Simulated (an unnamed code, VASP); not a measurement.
# BeS in two plane-wave programs

One calculation is typed for both programs; each brings its own data sets and cutoff. How far apart do they land?

Main program and level: unnamed code; plane waves, with VASP 6.6.1 beside it; band structure at PBE, band structure at r2SCAN and dielectric response at LDA.

## 1. The starting structure

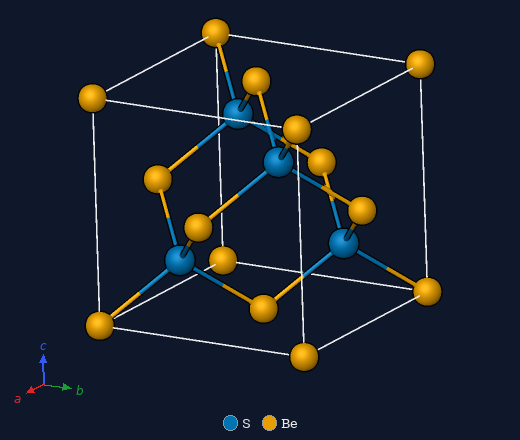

The starting structure, seen slightly off an axis (sulfur blue, beryllium orange). This picture shows the conventional cell, with its axes. Bonds to atoms that aren't drawn are left out. Some periodic images of atoms are drawn too.

Structure file:

```cif
data_structure
_symmetry_space_group_name_H-M 'F-43m'
_symmetry_Int_Tables_number 216
_cell_length_a 4.8703
_cell_length_b 4.8703
_cell_length_c 4.8703
_cell_angle_alpha 90.000
_cell_angle_beta 90.000
_cell_angle_gamma 90.000
_cell_volume 115.52
loop_
_atom_site_label
_atom_site_type_symbol
_atom_site_symmetry_multiplicity
_atom_site_Wyckoff_symbol
_atom_site_fract_x
_atom_site_fract_y
_atom_site_fract_z
_atom_site_occupancy
S1 S 4 d 0.25000 0.25000 0.75000 1
Be1 Be 4 a 0.00000 0.00000 0.00000 1
```

## 2. The unnamed code: band structure, PBE

The unnamed code runs on its default PAW (the set named soft_2) files.

The same path points are solved in both programs, so levels can be compared one by one.

Contents of input.yaml:

```yaml
crystal:
  lattice:
    - [0.0, 2.4351516489, 2.4351516489]
    - [2.4351516489, 0.0, 2.4351516489]
    - [2.4351516489, 2.4351516489, 0.0]
  atoms:
    - { symbol: S, position: [0.25, 0.25, 0.25] }
    - { symbol: Be, position: [0.0, 0.0, 0.0] }
hamiltonian:
  xc: pbe
  pseudopotentials: { kind: paw }
kpoints:
  mp_grid: { grid: [8, 8, 8] }
  band_path:
    path:
      - [0.0, 0.0, 0.0]
      - [0.16667, 0.0, 0.16667]
      - [0.33333, 0.0, 0.33333]
      - [0.5, 0.0, 0.5]
      - [0.5, 0.08333, 0.58333]
      - [0.5, 0.19444, 0.69444]
      - [0.5, 0.25, 0.75]
      - [0.45833, 0.29167, 0.75]
      - [0.40278, 0.34722, 0.75]
      - [0.375, 0.375, 0.75]
      - [0.20833, 0.20833, 0.41667]
      - [0.08333, 0.08333, 0.16667]
      - [0.0, 0.0, 0.0]
      - [0.22222, 0.22222, 0.22222]
      - [0.38889, 0.38889, 0.38889]
      - [0.51389, 0.47222, 0.51389]
      - [0.55556, 0.38889, 0.55556]
      - [0.61111, 0.27778, 0.61111]
      - [0.61111, 0.25, 0.63889]
      - [0.56944, 0.25, 0.68056]
      - [0.51389, 0.25, 0.73611]
      - [0.5, 0.27778, 0.72222]
      - [0.5, 0.38889, 0.61111]
      - [0.5, 0.47222, 0.52778]
      - [0.48611, 0.48611, 0.52778]
      - [0.43056, 0.43056, 0.63889]
      - [0.38889, 0.38889, 0.72222]
      - [0.59722, 0.19444, 0.59722]
      - [0.55556, 0.11111, 0.55556]
      - [0.5, 0.0, 0.5]
    npoints: 1
scf:
  occupations: { method: gaussian, width: 0.03 }
  n_extra_bands: 7
output:
  forces: true
  stress: true
  eigenvalues: true
```

Launch:

```
> dft run input.yaml --threads 2 --pin off --max-ram 4608MiB --backend cpu --events-out ev --progress --plain --runs-dir out
```

Numbers of over 12 decimals in the logs are rounded to 6 here.

The log of the run:

```text
scf.n_extra_bands = 7 over 4 filled bands (N_el = 8.0): the run solves 11 bands
Engine: dft, aarch64-unknown-linux-gnu
Pseudopotentials: kind: paw
Pseudopotential: S, paw, valence charge 6, recommended cutoff 420 eV (normal), S.paw
Pseudopotential: Be, paw, valence charge 2, recommended cutoff 420 eV (normal), Be.paw
Functional definition: PBE
  parameter kappa = 0.804
  parameter beta = 0.066725
  exchange = pbe_x(kappa = kappa, mu = beta*pi^2/3)
  correlation = pbe_c(beta = beta)
Crystal: 2 atoms, lattice volume = 28.881 Å³
Basis set: ecut = 420 eV, 537 PW (Γ), exchange–correlation on 48×48×48 points (8 copies of the dense FFT grid, shifted against one another)
Bands: 11, of which v1, the nominal top of the filled ones, is band 4 counted from 1 (3 counted from 0)
Symmetry: 24 space group operations
Space group: F-43m (ITA 216), of the structure as read, at distance tolerance 3.1e-5 Å
k-points: 29 of 512 (time reversal used)
Non-local potential: S, projectors of the file, l = 0: 2, l = 1: 2, l = 2: 2
Non-local potential: Be, projectors of the file, l = 0: 2, l = 1: 2, l = 2: 1
PAW form: soft (Blöchl's): semilocal exchange-correlation on the pseudo side does not see the compensation charge
PAW one-centre angular grid: S, 110 points (default); XC on 64 Gauss nodes
PAW one-centre angular grid: Be, 110 points (default); XC on 64 Gauss nodes
Initial density: superposition of atomic densities (neutral atoms: chi_scale 0, normalization atom), corrected by the library's trained network
Initial wavefunctions: pseudopotential atomic-orbital guess
Functional: x = pbe(κ = 0.804, μ = 0.219515), c = pbe(β = 0.066725)
SCF iter   1: F=—  HF=-996.965615 eV  |F-HF|=—  |Δ(HF+E_count)|=         —  Δρ=6.88e-4  dr2=1.21e-4  ethr=1.77e-3  ⟨swp⟩=5.3  Hψ=2233  notcnv=0  defer=1
preconditioner: auto → none  [insulator: Δε(μ)=3.137 eV  Ē_g=15.531 eV  σ=0.030 eV  W_gap=1.00  n_scr=0 (ndim 8)  ℏωp=19.5 eV  f_vac=0.000  D(μ)=0.00/eV (n_scr^D=0)  ε∞_Penn≈2.6]
SCF iter   2: F=—  HF=-996.965282 eV  |F-HF|=—  |Δ(HF+E_count)|=   3.34e-4  Δρ=4.48e-4  dr2=5.23e-5  ethr=1.51e-6  ⟨swp⟩=2.5  Hψ=669  notcnv=0  defer=27
SCF iter   3: F=—  HF=-996.965324 eV  |F-HF|=—  |Δ(HF+E_count)|=   4.22e-5  Δρ=1.56e-4  dr2=3.01e-6  ethr=6.53e-7  ⟨swp⟩=2.0  Hψ=337  notcnv=0  defer=27
SCF iter   4: F=—  HF=-996.965351 eV  |F-HF|=—  |Δ(HF+E_count)|=   2.69e-5  Δρ=5.35e-5  dr2=7.10e-7  ethr=3.76e-8  ⟨swp⟩=2.5  Hψ=359  notcnv=0  defer=27
iter 5 did not close the SCF: its close was put off for the readings that it lacked (scf_convergence_deferred on its scf_iter line)
SCF iter   5: F=-996.965353 eV  HF=-996.965353 eV  |F-HF|=8.50e-9  |Δ(HF+E_count)|=   1.87e-6  Δρ=4.26e-6  dr2=2.88e-9  ethr=8.88e-9  ⟨swp⟩=2.6  Hψ=367  notcnv=0  defer=27
SCF iter   6: F=-996.965353 eV  HF=-996.965353 eV  |F-HF|=3.90e-11  |Δ(HF+E_count)|=   1.05e-8  Δρ=5.99e-7  dr2=1.02e-10  ethr=3.60e-11  ⟨swp⟩=4.9  Hψ=1389  notcnv=0
SCF 1 converged in 6 iterations: F = -996.965353 eV  dr2 = 1.02e-10
  greatest PAW one-centre occupation: 0.849 electrons in one spin orbital (limit 2), on the S atom at site 0 (counted from 0), in its partial waves of l = 0
NSCF: frozen V_eff on 30 k-points
SCF converged after 6 iterations
Free energy (F): -996.965353 eV
Harris-Foulkes:  -996.965353 eV  (|F-HF|=3.90e-11)
Internal energy: -996.965353 eV  (E = F + TS)
E sigma→0 (E₀):  -996.965353 eV
Fermi energy:    6.765258 eV
--- Per-component energies (eV) ---
  E_band       = 0.694360
  E_kinetic    = 127.962469
  E_local      = -117.052394  (includes V_loc(G=0)·N_el)
  E_nonlocal   = 32.736081
  E_hartree    = 36.055601
  E_xc         = -117.176131
  E_vxc        = -108.658691  (∫ρ·V_xc dr)
  E_paw        = -659.924648  (= ΣΔE_a)
  E_vpaw       = -6.404224  (= ΣTr[D̂ρ^β])
  E_aug_tail   = 0.000001  (compensation charges beyond the density's cutoff)
  E_ewald      = -299.566332
  E_smearing   = -0.000000  (= −TS)
  E_closure    = 0.000000  (closes the sum)
  Σ components = -996.965353   (vs F -996.965353, Δ=0.00e0)
--- Forces (eV/Å), atoms counted from 1 ---
  atom   1  S      0.00000000    -0.00000000     0.00000000
  atom   2  Be     0.00000000     0.00000000     0.00000000
  max |Σ_I F_I| component: 3.13e-16 eV/Å
--- Stress (GPa, compression-positive) ---
        0.335991      -0.000000      -0.000000
       -0.000000       0.335991       0.000000
       -0.000000       0.000000       0.335991
  P = ⅓ Tr σ = 0.3360 GPa (3.360 kbar)
--- Band table (eV; the first three rows and the last of 29) ---
  k-point 0: bands = [-8.4114, 5.1966, 5.1966, 5.1966, 10.8534, 10.8534, 10.8534, 10.9783, ... 3 higher]
  k-point 1: bands = [-8.2371, 4.0106, 5.0014, 5.0014, 10.7622, 11.2026, 11.2026, 12.2678, ... 3 higher]
  k-point 2: bands = [-7.7577, 1.9342, 4.6108, 4.6108, 10.7031, 11.7396, 11.7396, 14.3657, ... 3 higher]
  k-point 28: bands = [-6.2526, 0.9913, 1.3953, 1.9114, 11.6457, 13.2618, 13.5787, 13.9497, ... 3 higher]
```

It took 0.89 s on 2 threads of Arm Neoverse V1, shared host; peak memory 0.26 GiB.

## 3. VASP: band structure, PBE

The same cell, functional, mesh and smearing now go to VASP, with its own data sets and cutoff.

Lines of VASP's logs that name or quote its potential files are left out.

Contents of INCAR:

```
SYSTEM = BeS
PREC = Accurate
ENCUT = 350
EDIFF = 1E-06
NELM = 100
ISMEAR = 0
SIGMA = 0.03
LREAL = .FALSE.
ALGO = Normal
GGA = PE
NBANDS = 16
LORBIT = 11
LWAVE = .FALSE.
LCHARG = .FALSE.
KPAR = 4
LASPH = .TRUE.
```

Contents of POSCAR:

```
BeS
1.0
    0.0000000000      2.4351516489      2.4351516489
    2.4351516489      0.0000000000      2.4351516489
    2.4351516489      2.4351516489      0.0000000000
S Be
1 1
Direct
    0.2500000000      0.2500000000      0.2500000000
    0.0000000000      0.0000000000      0.0000000000
```

Contents of KPOINTS:

```
Automatic mesh
0
Gamma
8 8 8
0 0 0
```

Contents of KPOINTS_OPT:

```
Line mode
10
Line-mode
Reciprocal
  0.00000000   0.00000000   0.00000000 GAMMA
  0.50000000   0.00000000   0.50000000 X

  0.50000000   0.00000000   0.50000000 X
  0.50000000   0.25000000   0.75000000 W

  0.50000000   0.25000000   0.75000000 W
  0.37500000   0.37500000   0.75000000 K

  0.37500000   0.37500000   0.75000000 K
  0.00000000   0.00000000   0.00000000 GAMMA

  0.00000000   0.00000000   0.00000000 GAMMA
  0.50000000   0.50000000   0.50000000 L

  0.50000000   0.50000000   0.50000000 L
  0.62500000   0.25000000   0.62500000 U

  0.62500000   0.25000000   0.62500000 U
  0.50000000   0.25000000   0.75000000 W

  0.50000000   0.25000000   0.75000000 W
  0.50000000   0.50000000   0.50000000 L

  0.50000000   0.50000000   0.50000000 L
  0.37500000   0.37500000   0.75000000 K

  0.62500000   0.25000000   0.62500000 U
  0.50000000   0.00000000   0.50000000 X
```

The projector-augmented-wave data sets are S and Be (PBE family, release 64).

Launch:

```
> mpirun -np 4 vasp_std
```

The log of the run:

```text
[banner, memory and clock lines left out]
running    4 mpi-ranks, on    1 nodes
 distrk:  each k-point on    1 cores,    4 groups
 distr:  one band on    1 cores,    1 groups

 POSCAR found type information on POSCAR S Be
 POSCAR found :  2 types and       2 ions
 LDA part: xc-table for (Slater+PW92), standard interpolation
 POSCAR, INCAR and KPOINTS ok, starting setup
 FFT: planning ... GRIDC
 FFT: planning ... GRID_SOFT
 FFT: planning ... GRID
 WAVECAR not read
 entering main loop
       N       E                     dE             d eps       ncg     rms          rms(c)
DAV:   1     0.132533236429E+02    0.13253E+02   -0.28767E+03   944   0.313E+02
DAV:   2    -0.951708141343E+01   -0.22770E+02   -0.22040E+02  1280   0.809E+01
DAV:   3    -0.101770583242E+02   -0.65998E+00   -0.65953E+00  1112   0.127E+01
DAV:   4    -0.101794555096E+02   -0.23972E-02   -0.23971E-02  1224   0.902E-01
DAV:   5    -0.101794702217E+02   -0.14712E-04   -0.14712E-04  1128   0.646E-02    0.555E+00
DAV:   6    -0.100480093682E+02    0.13146E+00   -0.90456E-02  1208   0.112E+00    0.377E+00
DAV:   7    -0.100093370436E+02    0.38672E-01   -0.94632E-02  1216   0.124E+00    0.993E-01
DAV:   8    -0.100106028688E+02   -0.12658E-02   -0.64406E-03  1032   0.305E-01    0.168E-01
DAV:   9    -0.100107251634E+02   -0.12229E-03   -0.48275E-04  1216   0.105E-01    0.468E-02
DAV:  10    -0.100107466265E+02   -0.21463E-04   -0.40002E-05  1160   0.242E-02    0.124E-02
DAV:  11    -0.100107586265E+02   -0.12000E-04   -0.19233E-05  1064   0.182E-02    0.100E-02
DAV:  12    -0.100107589224E+02   -0.29589E-06   -0.28539E-07  1184   0.278E-03
   1 F= -.10010759E+02 E0= -.10010759E+02  d E =-.141385E-34
 Start KPOINTS_OPT (optional k-point list driver)
k-point batch [1-29\100]
       N       E                     dE             ncg
DAV:   1     0.401364261177E+03   -0.68401E+04      936
DAV:   2    -0.252054075851E+03   -0.65342E+03     1256
DAV:   3    -0.272568694042E+03   -0.20515E+02     1176
DAV:   4    -0.272645881665E+03   -0.77188E-01     1200
DAV:   5    -0.272646347675E+03   -0.46601E-03     1160
DAV:   6    -0.272646351461E+03   -0.37860E-05     1232
DAV:   7    -0.272646351496E+03   -0.35189E-07      984
[...]
k-point batch [88-100\100]
       N       E                     dE             ncg
DAV:   1     0.414685989891E+04   -0.34962E+04      416
DAV:   2     0.386276704305E+04   -0.28409E+03      576
DAV:   3     0.385469673552E+04   -0.80703E+01      512
DAV:   4     0.385466369381E+04   -0.33042E-01      544
DAV:   5     0.385466347278E+04   -0.22102E-03      528
DAV:   6     0.385466347086E+04   -0.19235E-05      536
DAV:   7     0.385466347084E+04   -0.18457E-07      488
```

OUTCAR, selected parts (step 3):

```text
ion  position               nearest neighbor table
   1  0.250  0.250  0.250-   2 2.11   2 2.11   2 2.11   2 2.11
   2  0.000  0.000  0.000-   1 2.11   1 2.11   1 2.11   1 2.11

  LATTYP: Found a face centered cubic cell.
 ALAT       =     4.8703032978

 Subroutine GETGRP returns: Found 24 space group operations
 (whereof 24 operations were pure point group operations)

The static configuration has the point symmetry T_d .

 Found     29 irreducible k-points:

   k-points           NKPTS =     29   k-points in BZ     NKDIM =     29   number of bands    NBANDS=     16

   dimension x,y,z NGX =    24 NGY =   24 NGZ =   24
   dimension x,y,z NGXF=    48 NGYF=   48 NGZF=   48

   ENCUT  =  350.0 eV  25.72 Ry    5.07 a.u.   5.25  5.25  5.25*2*pi/ulx,y,z

   NELECT =       8.0000    total number of electrons

 k-points in reciprocal lattice and weights: Automatic mesh
   0.00000000  0.00000000  0.00000000       0.002
   0.12500000  0.00000000  0.00000000       0.016
   0.25000000  0.00000000  0.00000000       0.016
   0.37500000  0.00000000  0.00000000       0.016
   0.50000000  0.00000000  0.00000000       0.008
   0.12500000  0.12500000  0.00000000       0.012
   0.25000000  0.12500000  0.00000000       0.047
   0.37500000  0.12500000  0.00000000       0.047
   0.50000000  0.12500000  0.00000000       0.047
[...]
-0.37500000  0.50000000  0.12500000       0.023
  -0.25000000  0.50000000  0.25000000       0.012

 average (electrostatic) potential at core
       1 -86.2861       2 -34.5758

 E-fermi :   4.3002

 k-point     1 :       0.0000    0.0000    0.0000
  band No.  band energies     occupation
      1      -9.5627      2.00000
      2       4.0474      2.00000
      3       4.0474      2.00000
      4       4.0474      2.00000
      5       9.7241      0.00000
      6       9.7241      0.00000
      7       9.7241      0.00000
      8       9.8260      0.00000
      9      16.8423      0.00000
    ...

 k-point     2 :       0.1250    0.0000    0.0000
  band No.  band energies     occupation
      1      -9.3883      2.00000
      2       2.8605      2.00000
      3       3.8520      2.00000
      4       3.8520      2.00000
      5       9.6253      0.00000
      6      10.0741      0.00000
      7      10.0741      0.00000
      8      11.1253      0.00000
      9      16.1591      0.00000
    ...

 k-point     3 :       0.2500    0.0000    0.0000
  band No.  band energies     occupation
      1      -8.9086      2.00000
      2       0.7834      2.00000
      3       3.4614      2.00000
      4       3.4614      2.00000
      5       9.5664      0.00000
      6      10.6138      0.00000
      7      10.6138      0.00000
      8      13.2259      0.00000
      9      15.9203      0.00000
    ...

  Total        0.0693321      0.0693321      0.0693321      0.0000000      0.0000000      0.0000000
  in kB        3.8462432      3.8462432      3.8462432      0.0000000      0.0000000      0.0000000
  external PRESSURE =       3.8462432 kB  Pullay stress =       0.0000000 kB

  energy-cutoff  :      350.00
  volume of cell :       28.88
      direct lattice vectors                 reciprocal lattice vectors
     0.000000000  2.435151649  2.435151649    -0.205326022  0.205326022  0.205326022
     2.435151649  0.000000000  2.435151649     0.205326022 -0.205326022  0.205326022
     2.435151649  2.435151649  0.000000000     0.205326022  0.205326022 -0.205326022

 POSITION                                       TOTAL-FORCE (eV/Angst)
 -----------------------------------------------------------------------------------
      1.21758      1.21758      1.21758        -0.000000     -0.000000     -0.000000
      0.00000      0.00000      0.00000         0.000000      0.000000      0.000000
 -----------------------------------------------------------------------------------
    total drift:                                0.000000      0.000000      0.000000

  FREE ENERGIE OF THE ION-ELECTRON SYSTEM (eV)
  ---------------------------------------------------
  free  energy   TOTEN  =       -10.0107589224 eV

  energy  without entropy=      -10.0107589224  energy(sigma->0) =      -10.01075892

 total charge
# of ion       s       p       d       tot
------------------------------------------
    1        1.305   2.524   0.000   3.829
    2        0.384   0.639   0.000   1.023
--------------------------------------------------
tot          1.690   3.163   0.000   4.853

[... 3 further parts left out ...]
```

The run ends at a pressure of 0.38 GPa.

## 4. Side by side

Known differences besides the PAW data sets themselves: the cutoff is 420 eV in the unnamed code and 350 eV in VASP. Total energies have different zeros and are not compared.

Both answers:

```
                     quantity  unnamed  VASP  difference
               pressure (GPa)    0.34   0.38       -0.05
gap over the path points (eV)   3.137  3.138      -0.001
```

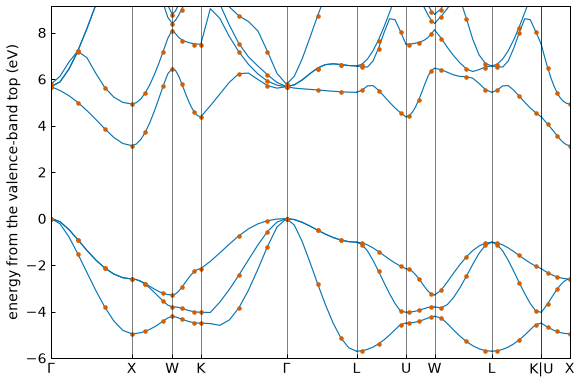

Bands from VASP (lines) and levels from the unnamed code (dots). Dots without a line are higher empty bands that the VASP plot leaves out.

Levels at points of the path, from each program's valence-band top (eV; 3 filled, then empty):

```
k (reciprocal lattice)                            unnamed                               VASP
     0.000 0.000 0.000      0.00 0.00 0.00 5.66 5.66 5.66      0.00 0.00 0.00 5.68 5.68 5.68
     0.167 0.000 0.167   -1.52 -0.91 -0.91 4.98 7.18 7.20   -1.52 -0.91 -0.91 5.00 7.19 7.23
     0.333 0.000 0.333  -3.81 -2.13 -2.13 3.85 5.62 10.23  -3.81 -2.13 -2.13 3.86 5.63 10.28
     0.500 0.000 0.500  -4.96 -2.60 -2.60 3.14 4.91 12.63  -4.96 -2.60 -2.60 3.14 4.93 12.68
     0.500 0.083 0.583  -4.85 -2.83 -2.79 3.71 5.39 11.91  -4.85 -2.83 -2.79 3.71 5.41 11.95
     0.500 0.194 0.694   -4.41 -3.55 -3.22 5.70 7.16 9.24   -4.41 -3.56 -3.22 5.71 7.20 9.26
     0.500 0.250 0.750   -4.21 -3.80 -3.29 6.45 8.06 8.38   -4.21 -3.80 -3.29 6.46 8.11 8.40
     0.458 0.292 0.750   -4.33 -3.86 -2.96 5.80 7.66 8.99   -4.33 -3.86 -2.96 5.81 7.70 9.01
     0.403 0.347 0.750  -4.48 -4.01 -2.27 4.57 7.49 10.15  -4.48 -4.01 -2.27 4.57 7.52 10.19
     0.375 0.375 0.750  -4.50 -4.03 -2.15 4.37 7.47 10.46  -4.50 -4.03 -2.16 4.38 7.50 10.50
```

Among the levels compared (up to four filled and three empty ones at each point), filled levels agree within 2 meV and empty ones within 53 meV. The unnamed code's pressure holds a Pulay correction of 0.01 GPa; VASP's holds none.

## 5. What moves the difference

An all-electron run, which needs no data sets, serves as referee.

```
                              run  difference in gap over the path points (eV)
                         as above                                      -7.0e-4
The unnamed code's all-electron LAPW method                                       4.0e-4
```

The further unnamed-code run took 3.4 s on 2 threads of Arm Neoverse V1, shared host.

(Continued in part 2 of 2.)

[Lines on the potential files, build, host, timing and source positions are cut from VASP's logs without a mark.]

[Logs are printed without paths, hosts, clocks, repeated set-up lines and the standing remarks that a program may print on its own settings, such as how far it seeks lower states.]

[Hosts, paths, dates, database ids (printed as entryN), source tags and the programs' standing remarks are cut or masked in the printed files.]
